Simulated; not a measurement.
Run report: Li8Nb8SO23 (charge −1), single-point calculation (part 1 of 3)

- system: Li8Nb8SO23 (defect cell, 40 atoms in the cell, total charge −1)
- method: DFT PBE, scalar-relativistic, plane waves, PAW, spin-polarised

The structure derives from an entry of the Crystallography Open Database.

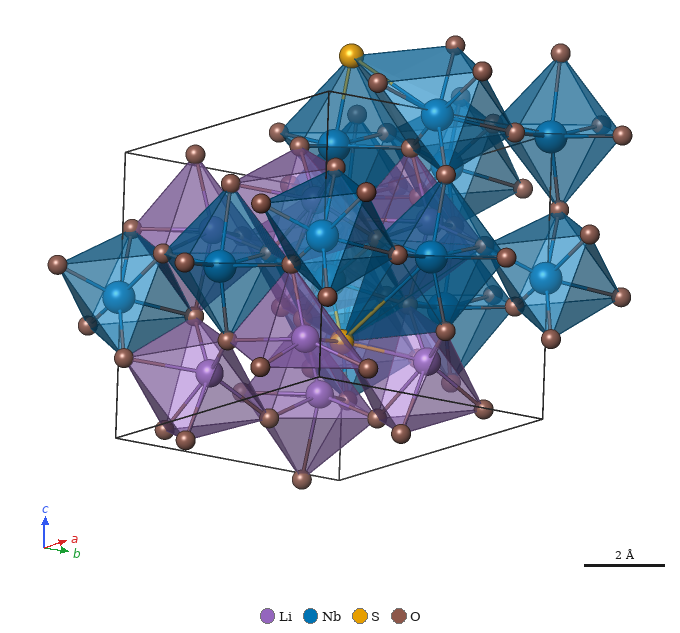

Figure 1. The structure as given in the input (polyhedral view of the cell of the calculation, seen at an oblique angle; polyhedra are completed across the faces of the cell).

Results in brief

- outcome: converged
- electrons treated: 273
- free energy: −52038.0029 eV
- Fermi energy: 11.639 eV
- gap on the k-point mesh: none (metallic)
- net moment of the cell: 0.18 μB
- integrated absolute moment: 0.20 μB
- largest force (length of the vector): 0.458 eV/Å
- hardware: 4 threads of Intel Xeon @ 2.50GHz (Skylake/Cascade Lake), 32 GiB of memory available, shared host
- wall time: 8.8 min (CPU time 34 min)
- peak memory: 2.7 GiB

Input file
```yaml
crystal:
  lattice:
    - [-5.1378, -2.96631, 4.499567]
    - [5.1378, -2.96631, 4.499567]
    - [0.0, 5.93262, 4.499567]
  atoms:
    - { symbol: Li, position: [0.2143213962, 0.2154755211, 0.2128123867] }
    - { symbol: Li, position: [0.7184319412, 0.7293814572, 0.2215434837] }
    - { symbol: Li, position: [0.7150382546, 0.2110806679, 0.7110711996] }
    - { symbol: Li, position: [0.200672631, 0.7196802189, 0.7133295997] }
    - { symbol: Li, position: [0.7452571591, 0.1601999445, 0.2120072999], spin: 0.2 }
    - { symbol: Li, position: [0.2117462467, 0.7110722525, 0.2130523488] }
    - { symbol: Li, position: [0.2076464713, 0.2138504612, 0.7154636058] }
    - { symbol: Li, position: [0.7165645682, 0.7207319618, 0.7111572711] }
    - { symbol: Nb, position: [0.0011837231, -0.0067684501, -0.0130909991] }
    - { symbol: Nb, position: [0.4895708365, 0.4887940684, -0.0087955322], spin: 0.2 }
    - { symbol: Nb, position: [0.4923216132, -0.0033182034, 0.495625953] }
    - { symbol: Nb, position: [-0.0156507061, 0.4943836129, 0.496010301] }
    - { symbol: Nb, position: [0.4950710216, -0.0106373342, -0.0063237261] }
    - { symbol: Nb, position: [-0.0108493508, 0.4954508148, -0.0081182682] }
    - { symbol: Nb, position: [-0.0020654286, -0.0053027188, 0.4924201517] }
    - { symbol: Nb, position: [0.4729055872, 0.5029752414, 0.5254592398], spin: 0.2 }
    - { symbol: S, position: [0.6299582797, 0.4271989303, 0.265300803], spin: 0.2 }
    - { symbol: O, position: [0.080897932, 0.9524258317, 0.255677022] }
    - { symbol: O, position: [0.0873299225, 0.4544880491, 0.7553629846] }
    - { symbol: O, position: [0.5834465492, 0.9510642235, 0.7578415612] }
    - { symbol: O, position: [0.7570062866, 0.0768426789, 0.4573068301] }
    - { symbol: O, position: [0.2519588187, 0.5887763935, 0.4501494033] }
    - { symbol: O, position: [0.2584429526, 0.080163052, 0.9489140542] }
    - { symbol: O, position: [0.761406587, 0.5863503549, 0.9380679961] }
    - { symbol: O, position: [0.9572445145, 0.2551015698, 0.0756602441] }
    - { symbol: O, position: [0.4506932361, 0.7565310696, 0.084047534] }
    - { symbol: O, position: [0.4424768653, 0.2597914354, 0.592224799] }
    - { symbol: O, position: [0.9510634601, 0.7593599482, 0.581463858] }
    - { symbol: O, position: [0.25837758, 0.4478845015, 0.0802729801] }
    - { symbol: O, position: [0.7610857776, 0.9505756439, 0.0779318513] }
    - { symbol: O, position: [0.7573549677, 0.4555496887, 0.6011486052] }
    - { symbol: O, position: [0.254662552, 0.953604007, 0.5849186807] }
    - { symbol: O, position: [0.4518586436, 0.0780802, 0.2567220809] }
    - { symbol: O, position: [0.961695542, 0.5893989105, 0.255395095] }
    - { symbol: O, position: [0.9514912906, 0.0852190291, 0.755288557] }
    - { symbol: O, position: [0.4463649046, 0.6079639475, 0.7608632247] }
    - { symbol: O, position: [0.0788055819, 0.2603034404, 0.448181945] }
    - { symbol: O, position: [0.5783562436, 0.7617583071, 0.4553474244] }
    - { symbol: O, position: [0.5758647811, 0.2579136091, 0.935701347] }
    - { symbol: O, position: [0.086173786, 0.7567122997, 0.9485167021] }
magnetization:
  spin_polarized: true
total_charge: -1
basis:
  ecutwfc: 420
  fft_grid_basis: typed
kpoints:
  mp_grid: { grid: [3, 3, 3] }
hamiltonian:
  xc: pbe
  pseudopotentials: { kind: paw }
scf:
  occupations: { method: gaussian, width: 0.05 }
output:
  forces: true
  stress: false
  eigenvalues: true
  bader: true
  write_density: true
  volumetric_format: npy
  populations: true
```

Launch command:
```bash
dft run input.yaml --threads 4 --pin off --max-ram 10240MiB --backend cpu --events-out ev --progress --plain --runs-dir out
```

What the program printed
```
Engine: dft, x86_64-unknown-linux-gnu
Pseudopotentials: kind: paw
Pseudopotential: Li, paw, valence charge 3, recommended cutoff 420 eV (normal), Li.paw
Pseudopotential: Nb, paw, valence charge 13, recommended cutoff 420 eV (normal), Nb.paw
Pseudopotential: S, paw, valence charge 6, recommended cutoff 420 eV (normal), S.paw
Pseudopotential: O, paw, valence charge 6, recommended cutoff 420 eV (normal), O.paw
Functional definition: PBE
  parameter kappa = 0.804
  parameter beta = 0.06672455060314922
  exchange = pbe_x(kappa = kappa, mu = beta*pi^2/3)
  correlation = pbe_c(beta = beta)
Crystal: 40 atoms, lattice volume = 411.449 Å³
Basis set: ecut = 420 eV, 8037 PW (Γ), exchange–correlation on 100×100×100 points (8 copies of the dense FFT grid, shifted against one another)
Bands: 177, of which v1, the nominal top of the filled ones, is band 137 counted from 1 (136 counted from 0)
Symmetry: 1 space group operations
Space group: P1 (ITA 1), of the structure as read, at distance tolerance 7.4e-5 Å
Magnetic group: BNS 1.1 (UNI 1), of the structure as read, at distance tolerance 7.4e-5 Å
k-points: 14 of 27 (time reversal used)
Non-local potential: Li, projectors of the file, l = 0: 3, l = 1: 2, l = 2: 1
Non-local potential: Nb, projectors of the file, l = 0: 3, l = 1: 2, l = 2: 2, l = 3: 1
Non-local potential: S, projectors of the file, l = 0: 2, l = 1: 2, l = 2: 2
Non-local potential: O, projectors of the file, l = 0: 2, l = 1: 2, l = 2: 1
PAW form: soft (Blöchl's): semilocal exchange-correlation on the pseudo side does not see the compensation charge
PAW one-centre angular grid: Li, 110 points (default); XC on 64 Gauss nodes
PAW one-centre angular grid: Nb, 590 points (default); XC on 64 Gauss nodes
PAW one-centre angular grid: S, 110 points (default); XC on 64 Gauss nodes
PAW one-centre angular grid: O, 110 points (default); XC on 64 Gauss nodes
Initial density: superposition of atomic densities (chi_scale 0.1, normalization cell, long waves kept (reshape's long-wave potential 0.20 eV rms))
Starting moments: Σ|m| = 0.8 μB on 4 of 40 sites
Initial wavefunctions: pseudopotential atomic-orbital guess
Functional: x = pbe(κ = 0.804, μ = 0.2195149727645171), c = pbe(β = 0.06672455060314922)
SCF iter   1: F=—  HF=-52043.045139 eV  |F-HF|=—  |Δ(HF+E_count)|=         —  Δρ=4.39e-2 (↑4.34e-2 ↓4.39e-2)  dr2=3.83e1  dr2_m=1.27e-2  M=0.363 μB ∫|m|=0.408 μB  β_m=0.30  ethr=3.10e-3  ⟨swp⟩=6.0  Hψ=18997  notcnv=0  defer=161
Mixer restart at iter 1: flushing history
preconditioner: auto → Kerker (q_TF=auto, 2.548 Å⁻¹)  [metal: Δε(μ)=0.041 eV  Ē_g=12.599 eV  σ=0.050 eV  W_gap=0.40  n_scr=110 (ndim 8)  ℏωp=25.4 eV  f_vac=0.000  D(μ)=5.50/eV (n_scr^D=26)]
spin=Collinear: Kerker preconditioning applied to the charge; magnetization (m = ρ↑ − ρ↓) channel mixes plain (no charge-response kernel on spin).
SCF iter   2: F=—  HF=-52038.889260 eV  |F-HF|=—  |Δ(HF+E_count)|=    4.16e0  Δρ=2.63e-2 (↑2.58e-2 ↓2.63e-2)  dr2=1.40e1  dr2_m=7.01e-3  M=0.395 μB ∫|m|=0.433 μB  β_m=0.46  ethr=3.10e-3  ⟨swp⟩=2.0  Hψ=7571  notcnv=0  defer=912
SCF iter   3: F=—  HF=-52038.296721 eV  |F-HF|=—  |Δ(HF+E_count)|=   5.93e-1  Δρ=1.18e-2 (↑1.15e-2 ↓1.18e-2)  dr2=3.00e0  dr2_m=1.18e-3  M=0.393 μB ∫|m|=0.424 μB  β_m=0.70  ethr=3.10e-3  ⟨swp⟩=2.0  Hψ=7236  notcnv=0  defer=912
SCF iter   4: F=—  HF=-52038.023672 eV  |F-HF|=—  |Δ(HF+E_count)|=   2.73e-1  Δρ=3.68e-3 (↑3.68e-3 ↓3.07e-3)  dr2=5.52e-1  dr2_m=2.21e-3  M=0.255 μB ∫|m|=0.292 μB  β_m=0.85  ethr=1.10e-3  ⟨swp⟩=2.2  Hψ=8013  notcnv=0  defer=907
SCF iter   5: F=—  HF=-52037.985825 eV  |F-HF|=—  |Δ(HF+E_count)|=   3.78e-2  Δρ=2.49e-3 (↑2.40e-3 ↓2.49e-3)  dr2=1.61e-1  dr2_m=1.91e-4  M=0.199 μB ∫|m|=0.224 μB  β_m=0.80  ethr=2.02e-4  ⟨swp⟩=2.9  Hψ=8506  notcnv=0  defer=912
SCF iter   6: F=—  HF=-52038.002048 eV  |F-HF|=—  |Δ(HF+E_count)|=   1.62e-2  Δρ=1.28e-3 (↑1.23e-3 ↓1.28e-3)  dr2=6.08e-2  dr2_m=4.71e-5  M=0.176 μB ∫|m|=0.197 μB  β_m=0.90  ethr=5.90e-5  ⟨swp⟩=2.0  Hψ=7039  notcnv=0  defer=912
SCF iter   7: F=—  HF=-52038.005488 eV  |F-HF|=—  |Δ(HF+E_count)|=   3.44e-3  Δρ=7.83e-4 (↑7.76e-4 ↓7.83e-4)  dr2=1.76e-2  dr2_m=4.92e-5  M=0.163 μB ∫|m|=0.182 μB  β_m=0.92  ethr=2.23e-5  ⟨swp⟩=2.0  Hψ=7569  notcnv=0  defer=912
SCF iter   8: F=—  HF=-52038.002152 eV  |F-HF|=—  |Δ(HF+E_count)|=   3.34e-3  Δρ=4.48e-4 (↑4.48e-4 ↓3.99e-4)  dr2=5.05e-3  dr2_m=1.61e-5  M=0.148 μB ∫|m|=0.164 μB  β_m=0.89  ethr=6.45e-6  ⟨swp⟩=2.0  Hψ=7250  notcnv=0  defer=912
SCF iter   9: F=—  HF=-52038.002775 eV  |F-HF|=—  |Δ(HF+E_count)|=   6.23e-4  Δρ=2.25e-4 (↑2.25e-4 ↓1.92e-4)  dr2=1.61e-3  dr2_m=3.90e-6  M=0.144 μB ∫|m|=0.158 μB  β_m=0.95  ethr=1.85e-6  ⟨swp⟩=2.5  Hψ=7721  notcnv=0  defer=912
SCF iter  10: F=—  HF=-52038.002934 eV  |F-HF|=—  |Δ(HF+E_count)|=   1.59e-4  Δρ=1.63e-4 (↑1.57e-4 ↓1.63e-4)  dr2=6.35e-4  dr2_m=7.85e-7  M=0.141 μB ∫|m|=0.155 μB  β_m=0.89  ethr=5.90e-7  ⟨swp⟩=2.0  Hψ=7638  notcnv=0  defer=912
SCF iter  11: F=—  HF=-52038.002888 eV  |F-HF|=—  |Δ(HF+E_count)|=   4.63e-5  Δρ=6.91e-5 (↑6.91e-5 ↓6.91e-5)  dr2=1.84e-4  dr2_m=5.27e-8  M=0.140 μB ∫|m|=0.154 μB  β_m=0.94  ethr=2.33e-7  ⟨swp⟩=2.0  Hψ=6885  notcnv=0  defer=912
SCF iter  12: F=—  HF=-52038.002880 eV  |F-HF|=—  |Δ(HF+E_count)|=   7.71e-6  Δρ=3.73e-5 (↑3.73e-5 ↓3.47e-5)  dr2=4.62e-5  dr2_m=6.62e-8  M=0.140 μB ∫|m|=0.154 μB  β_m=0.96  ethr=6.75e-8  ⟨swp⟩=2.4  Hψ=7716  notcnv=0  defer=912
SCF iter  13: F=—  HF=-52038.002935 eV  |F-HF|=—  |Δ(HF+E_count)|=   5.46e-5  Δρ=2.60e-5 (↑2.40e-5 ↓2.60e-5)  dr2=1.26e-5  dr2_m=6.36e-8  M=0.141 μB ∫|m|=0.155 μB  β_m=0.90  ethr=1.69e-8  ⟨swp⟩=2.0  Hψ=6987  notcnv=0  defer=912
SCF iter  14: F=—  HF=-52038.002935 eV  |F-HF|=—  |Δ(HF+E_count)|=   6.01e-7  Δρ=1.44e-5 (↑1.44e-5 ↓1.28e-5)  dr2=3.66e-6  dr2_m=5.58e-8  M=0.142 μB ∫|m|=0.156 μB  β_m=0.88  ethr=4.63e-9  ⟨swp⟩=2.0  Hψ=7509  notcnv=0  defer=912
SCF iter  15: F=—  HF=-52038.002936 eV  |F-HF|=—  |Δ(HF+E_count)|=   4.03e-7  Δρ=6.76e-6 (↑6.64e-6 ↓6.76e-6)  dr2=9.95e-7  dr2_m=4.70e-8  M=0.143 μB ∫|m|=0.157 μB  β_m=0.91  ethr=1.34e-9  ⟨swp⟩=2.0  Hψ=7287  notcnv=0  defer=912
SCF iter  16: F=—  HF=-52038.002936 eV  |F-HF|=—  |Δ(HF+E_count)|=   1.06e-9  Δρ=4.66e-6 (↑4.66e-6 ↓4.51e-6)  dr2=2.74e-7  dr2_m=3.91e-8  M=0.144 μB ∫|m|=0.158 μB  β_m=0.95  ethr=3.65e-10  ⟨swp⟩=2.0  Hψ=7019  notcnv=0  defer=912
SCF iter  17: F=—  HF=-52038.002936 eV  |F-HF|=—  |Δ(HF+E_count)|=   1.09e-7  Δρ=4.54e-6 (↑4.54e-6 ↓4.44e-6)  dr2=1.79e-7  dr2_m=3.37e-8  M=0.146 μB ∫|m|=0.160 μB  β_m=0.88  ethr=1.01e-10  ⟨swp⟩=2.0  Hψ=7699  notcnv=0  defer=912
SCF iter  18: F=—  HF=-52038.002936 eV  |F-HF|=—  |Δ(HF+E_count)|=   4.13e-8  Δρ=3.29e-6 (↑3.08e-6 ↓3.29e-6)  dr2=3.51e-8  dr2_m=3.30e-8  M=0.147 μB ∫|m|=0.161 μB  β_m=0.94  ethr=6.55e-11  ⟨swp⟩=2.0  Hψ=7516  notcnv=0  defer=912
SCF iter  19: F=—  HF=-52038.002936 eV  |F-HF|=—  |Δ(HF+E_count)|=   8.39e-8  Δρ=3.09e-6 (↑3.09e-6 ↓2.98e-6)  dr2=1.73e-8  dr2_m=3.14e-8  M=0.148 μB ∫|m|=0.162 μB  β_m=0.97  ethr=1.29e-11  ⟨swp⟩=2.0  Hψ=8805  notcnv=0  defer=912
SCF iter  20: F=—  HF=-52038.002936 eV  |F-HF|=—  |Δ(HF+E_count)|=   7.18e-8  Δρ=2.91e-6 (↑2.91e-6 ↓2.89e-6)  dr2=9.62e-9  dr2_m=2.95e-8  M=0.149 μB ∫|m|=0.163 μB  β_m=0.99  ethr=6.34e-12  ⟨swp⟩=2.0  Hψ=8815  notcnv=0  defer=912
SCF iter  21: F=—  HF=-52038.002936 eV  |F-HF|=—  |Δ(HF+E_count)|=   8.94e-8  Δρ=2.81e-6 (↑2.81e-6 ↓2.66e-6)  dr2=5.98e-9  dr2_m=2.77e-8  M=0.150 μB ∫|m|=0.165 μB  β_m=0.99  ethr=3.52e-12  ⟨swp⟩=2.3  Hψ=8835  notcnv=0  defer=912
SCF iter  22: F=—  HF=-52038.002936 eV  |F-HF|=—  |Δ(HF+E_count)|=   5.00e-8  Δρ=2.69e-6 (↑2.69e-6 ↓2.66e-6)  dr2=3.43e-9  dr2_m=2.66e-8  M=0.151 μB ∫|m|=0.166 μB  β_m=1.00  ethr=2.19e-12  ⟨swp⟩=2.0  Hψ=8820  notcnv=0  defer=912
SCF iter  23: F=—  HF=-52038.002936 eV  |F-HF|=—  |Δ(HF+E_count)|=   2.19e-7  Δρ=2.44e-6 (↑2.44e-6 ↓2.43e-6)  dr2=6.32e-9  dr2_m=2.15e-8  M=0.155 μB ∫|m|=0.170 μB  β_m=1.00  ethr=1.25e-12  ⟨swp⟩=3.1  Hψ=12679  notcnv=0  defer=912
SCF iter  24: F=—  HF=-52038.002937 eV  |F-HF|=—  |Δ(HF+E_count)|=   3.53e-7  Δρ=1.91e-6 (↑1.91e-6 ↓1.83e-6)  dr2=7.49e-9  dr2_m=1.23e-8  M=0.162 μB ∫|m|=0.178 μB  β_m=1.00  ethr=1.25e-12  ⟨swp⟩=4.0  Hψ=14015  notcnv=0  defer=912
SCF iter  25: F=—  HF=-52038.002937 eV  |F-HF|=—  |Δ(HF+E_count)|=   3.81e-7  Δρ=7.76e-7 (↑6.50e-7 ↓7.76e-7)  dr2=1.10e-8  dr2_m=3.41e-10  M=0.177 μB ∫|m|=0.194 μB  β_m=1.00  ethr=1.25e-12  ⟨swp⟩=4.0  Hψ=14650  notcnv=0  defer=912
SCF iter  26: F=-52038.002937 eV  HF=-52038.002937 eV  |F-HF|=6.61e-9  |Δ(HF+E_count)|=   5.70e-9  Δρ=7.02e-7 (↑7.02e-7 ↓6.77e-7)  dr2=8.36e-9  dr2_m=1.12e-10  M=0.180 μB ∫|m|=0.198 μB  ethr=1.25e-12  ⟨swp⟩=8.8  Hψ=27496  notcnv=0
SCF 1 converged in 26 iterations: F = -52038.002937 eV  dr2 = 8.36e-9
  greatest PAW one-centre occupation: 1.000 electrons in one spin orbital (limit 2), on the Li atom at site 4 (counted from 0), in its partial waves of l = 0
Starting moments: Σ|m| = 32.4 μB on 10 of 40 sites
```
